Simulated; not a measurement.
## Electronic structure of MgO in real space

```yaml
crystal:
  lattice:
    - [3.20110, 0.00000, 0.00000]
    - [-1.60055, 2.77223, 0.00000]
    - [0.00000, 0.00000, 10.13830]
  atoms:
    - { symbol: Mg, position: [0.33333, 0.66667, 0.96959] }
    - { symbol: Mg, position: [0.00000, 0.00000, 0.22094] }
    - { symbol: Mg, position: [0.00000, 0.00000, 0.72094] }
    - { symbol: Mg, position: [0.66667, 0.33333, 0.46959] }
    - { symbol: O, position: [0.33333, 0.66667, 0.77992] }
    - { symbol: O, position: [0.00000, 0.00000, 0.52954] }
    - { symbol: O, position: [0.00000, 0.00000, 0.02954] }
    - { symbol: O, position: [0.66667, 0.33333, 0.27992] }
```

Space group P6₃mc; a point of a scan over the structure, not its minimum; a structure from a database of computed crystals, not necessarily the ambient phase; computed pressure about 8 GPa in this cell; PAW files of the earlier set (soft_1).

All numbers below come from an electronic-structure code, DFT PBEsol, scalar-relativistic, plane waves, PAW.

Core electrons are frozen (PAW), and the valence fields are smoothed inside the atomic spheres.

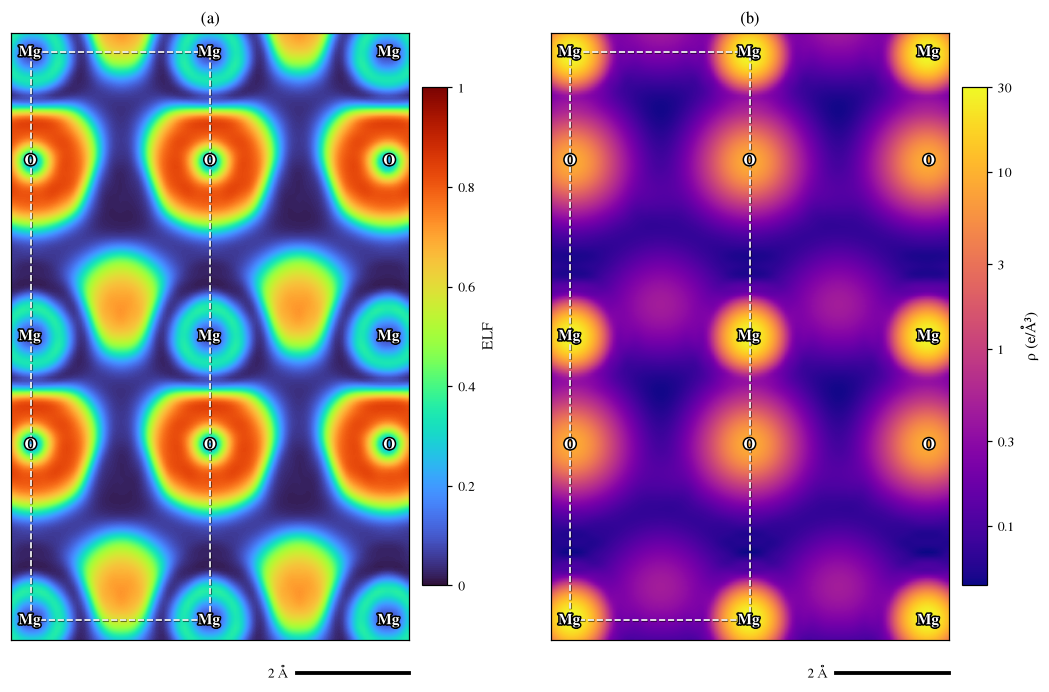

Figure 1. (a) electron localisation function; (b) valence electron density on the (010) plane of the conventional cell.

Question: What does the map show?

Answer:
- The section cuts through Mg and O sites.
- Atoms just off the plane (Mg, 0.9 Å away and O, 0.9 Å away) can leave unmarked features too.
- Mg–O (1.94 Å): the density is about 0.49 e/Å³ at the midpoint; the ELF peaks at about 0.85 in the valence shell of O, 0.7 Å from its nucleus, and is about 0.40 at the midpoint; a largely ionic contact.
- Between the atoms the lowest density in this plane is 0.05 e/Å³.

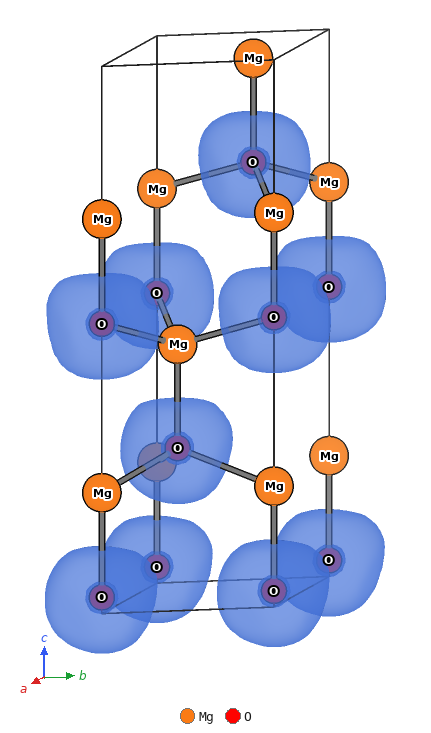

Figure 2. Isosurface of the electron localisation function at 0.6 (blue), seen slightly off an axis. Core shells and regions of very low density are left out. Sticks mark near contacts.

Question: Describe the localisation domains.

Answer: The ELF exceeds this value in four regions wrapped around O (the valence shell of each), counted in one cell of 8 atoms. Any copies at cell faces, edges or corners count once. Along the contacts the grid gives the following. Mg–O (1.92 Å): the ELF peaks at about 0.85 in the valence shell of O, 0.7 Å from its nucleus, and is about 0.40 at the midpoint; a largely ionic contact.

Question: Does the calculation give a band gap?

Answer: It is gapped, with a Kohn–Sham gap of 3.8 eV on the k-point mesh, an upper bound to the gap of this method.

The PBEsol single point behind this (8 atoms in its input) took 17 s on 2 threads of Arm Neoverse N1, with a peak memory of 0.4 GiB. Launch command: `dft run input.yaml --threads 2 --pin off --max-ram 4096MiB --backend cpu --events-out ev --progress --plain --runs-dir out`. The host was shared with other jobs. The program was a development build.
